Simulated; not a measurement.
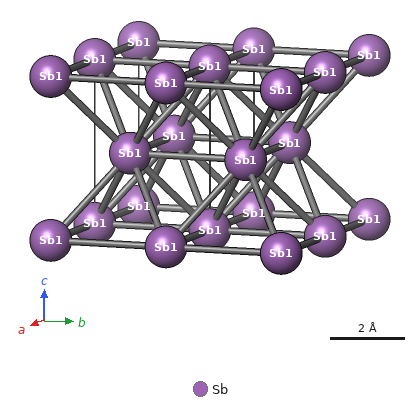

The input geometry (ball-and-stick view of the cell 2 times as large as that of the calculation, set on its symmetry axes, repeated 2 × 2 × 1, seen slightly off an axis; atoms are numbered from 1 in the order of the input).

# Run report: Sb, single-point calculation

Sb (I4/mmm, 1 atom in the cell), computed with DFT r2SCAN, scalar-relativistic, plane waves, PAW, no spin polarisation.

The structure derives from a Materials Project entry. It belongs to a series of runs on one base structure; here: strain +0.000 along x and y, -0.050 along z, atoms carried along. Figures and captions count atoms from 1; the log counts them from 0 in places.

## The input
```yaml
crystal:
  lattice:
    - [0.0, 2.3712425216, 2.2526803955]
    - [2.3712425216, 0.0, 2.2526803955]
    - [2.3712425216, 2.3712425216, 0.0]
  atoms:
    - { symbol: Sb, position: [0.0, 0.0, 0.0] }
basis:
  ecutwfc: 500
kpoints:
  mp_grid: { grid: [18, 18, 18] }
hamiltonian:
  xc: r2scan
scf:
  occupations: { method: gaussian, width: 0.15 }
output:
  forces: true
  stress: true
  eigenvalues: true
```

Command:
```bash
dft run input.yaml --threads 1 --pin off --max-ram 1228MiB --backend cpu --events-out ev --progress --plain --runs-dir out
```

## The program's output
```
Engine: dft, aarch64-unknown-linux-gnu
Pseudopotentials: kind: paw
Pseudopotential: Sb, paw, valence charge 15, recommended cutoff 500 eV (meta_gga), Sb.paw
Functional definition: r2SCAN
  parameter k0 = 0.174
  parameter k1 = 0.065
  parameter a1 = 4.9479
  exchange = r2scan_x(k0 = k0, k1 = k1, a1 = a1)
  correlation = r2scan_c
Crystal: 1 atoms, lattice volume = 25.333 Å³
Basis set: ecut = 500 eV, 621 PW (Γ), exchange–correlation on 96×96×100 points (64 copies of the dense FFT grid, shifted against one another)
Bands: 12, of which v1, the nominal top of the filled ones, is band 8 counted from 1 (7 counted from 0)
Symmetry: 16 space group operations
Space group: I4/mmm (ITA 139), of the structure as read, at distance tolerance 2.9e-5 Å
k-points: 480 of 5832
Non-local potential: Sb, projectors of the file, l = 0: 2, l = 1: 2, l = 2: 2, l = 3: 2
PAW form: soft (Blöchl's): semilocal exchange-correlation on the pseudo side does not see the compensation charge
PAW frozen core: Sb, regenerated for the run's functional (the file was generated under x = pbe(κ = 0.804, μ = 0.2195149727645171), c = pbe(β = 0.06672455060314922))
PAW one-centre angular grid: Sb, 590 points (default); XC on 160 Gauss nodes
Initial density: superposition of atomic densities (neutral atoms: chi_scale 0, normalization atom), corrected by the library's trained network
Initial wavefunctions: pseudopotential atomic-orbital guess
Functional: x = r2scan, c = r2scan; τ floored in thin density (d = 2e-4 eV/Å³)
SCF iter   1: F=—  HF=-6498.623611 eV  |F-HF|=—  |Δ(HF+E_count)|=         —  Δρ=4.51e-3  dr2=1.73e-3  dr2_τ=2.77e-4  ethr=1.77e-3  ⟨swp⟩=5.0  Hψ=34490  notcnv=0
preconditioner: auto → none  [metal: Δε(μ)=0.003 eV  Ē_g=13.675 eV  σ=0.150 eV  W_gap=0.01  n_scr=8 (ndim 8)  ℏωp=16.5 eV  f_vac=0.000  D(μ)=0.69/eV (n_scr^D=0)  sad-step TF]
SCF iter   2: F=—  HF=-6498.632135 eV  |F-HF|=—  |Δ(HF+E_count)|=   8.52e-3  Δρ=2.41e-3  dr2=5.41e-4  dr2_τ=1.04e-5  ethr=1.16e-5  ⟨swp⟩=2.0  Hψ=13354  notcnv=0  defer=37
SCF iter   3: F=—  HF=-6498.632489 eV  |F-HF|=—  |Δ(HF+E_count)|=   3.54e-4  Δρ=5.46e-4  dr2=2.86e-5  dr2_τ=3.04e-6  ethr=3.60e-6  ⟨swp⟩=2.0  Hψ=6738  notcnv=0  defer=37
SCF iter   4: F=—  HF=-6498.632491 eV  |F-HF|=—  |Δ(HF+E_count)|=   2.53e-6  Δρ=6.10e-5  dr2=6.80e-7  dr2_τ=1.86e-8  ethr=1.91e-7  ⟨swp⟩=2.1  Hψ=8837  notcnv=0  defer=37
iter 5 did not close the SCF: its close was put off for the readings that it lacked (scf_convergence_deferred on its scf_iter line)
SCF iter   5: F=-6498.632494 eV  HF=-6498.632494 eV  |F-HF|=3.81e-7  |Δ(HF+E_count)|=   2.87e-6  Δρ=2.35e-5  dr2=9.69e-8  dr2_τ=1.21e-9  ethr=4.53e-9  ⟨swp⟩=2.0  Hψ=6777  notcnv=0  defer=37
SCF iter   6: F=-6498.632494 eV  HF=-6498.632494 eV  |F-HF|=1.92e-9  |Δ(HF+E_count)|=   4.73e-7  Δρ=1.85e-6  dr2=6.25e-10  dr2_τ=3.36e-11  ethr=6.46e-10  ⟨swp⟩=4.9  Hψ=28866  notcnv=0
SCF 1 converged in 6 iterations: F = -6498.632494 eV  dr2 = 6.25e-10
  greatest PAW one-centre occupation: 0.994 electrons in one spin orbital (limit 2), on the Sb atom at site 0 (counted from 0), in its partial waves of l = 2
SCF converged after 6 iterations
Free energy (F): -6498.632494 eV
Harris-Foulkes:  -6498.632494 eV  (|F-HF|=1.92e-9)
Internal energy: -6498.624675 eV  (E = F + TS)
E sigma→0 (E₀):  -6498.628585 eV
Entropy (-TS):   -0.007819 eV (-7.819 meV/atom)
Fermi energy:    12.668357 eV
--- Per-component energies (eV) ---
  E_band       = -140.872653
  E_kinetic    = 206.771877
  E_local      = -1384.495989  (includes V_loc(G=0)·N_el)
  E_nonlocal   = 362.407933
  E_hartree    = 637.946664
  E_xc         = -127.664245
  E_vxc        = -103.510857  (∫ρ·V_xc dr)
  E_paw        = -4601.016911  (= ΣΔE_a)
  E_vpaw       = -505.035749  (= ΣTr[D̂ρ^β])
  E_aug_tail   = -0.000001  (compensation charges beyond the density's cutoff)
  E_vtau       = 7.096824  (kinetic-family band-sum trace: ∫τ·v_τ [+ j·A + Jᵃ·Aᵃ] dr)
  E_ewald      = -1593.080041
  E_core_change = 0.506037  (= ΣΔE_core)
  E_smearing   = -0.007819  (= −TS)
  E_closure    = -0.000000  (closes the sum)
  Σ components = -6498.632494   (vs F -6498.632494, Δ=0.00e0)
--- Forces (eV/Å), atoms counted from 1 ---
  atom   1  Sb    -0.00000000     0.00000000     0.00000000
  max |Σ_I F_I| component: 7.40e-32 eV/Å
--- Stress (GPa, compression-positive) ---
        5.682086       0.000000       0.000000
        0.000000       5.682086       0.000000
        0.000000       0.000000       3.771059
  P = ⅓ Tr σ = 5.0451 GPa (50.451 kbar)
--- Band table (eV; the first three rows and the last of 480) ---
  k-point 0: bands = ["-17.5914", "-17.5914", "-17.5717", "-17.5478", "-17.5194", "-1.4572", "18.7236", "18.7938", "18.7938", "23.5394", "23.7607", "23.7607"]
  k-point 1: bands = ["-17.5903", "-17.5894", "-17.5708", "-17.5475", "-17.5197", "-1.3884", "18.0658", "18.6640", "18.6726", "22.7884", "23.9472", "24.1653"]
  k-point 2: bands = ["-17.5874", "-17.5847", "-17.5681", "-17.5456", "-17.5203", "-1.1822", "16.4820", "18.3335", "18.4670", "22.3457", "24.3761", "24.5996"]
  k-point 479: bands = ["-17.6349", "-17.5946", "-17.4854", "-17.4580", "-17.4580", "5.4467", "7.3327", "12.5351", "12.5351", "16.8903", "17.1840", "32.3406"]
```

## Results in brief

```tsv
quantity	value
outcome	converged
space group (tolerance 0.01 Å)	I4/mmm (139)
electrons treated	15
free energy	−6498.6325 eV
Fermi energy	12.668 eV
gap on the k-point mesh	none (metallic)
pressure	5.05 GPa
largest force (length of the vector)	under 0.001 eV/Å
hardware	1 thread of an Arm (aarch64) CPU, shared host
wall time	16 s
peak memory	0.49 GiB
```

## Notes

The cell is under a pressure of 5.0 GPa at this level, so it is not at its equilibrium volume.
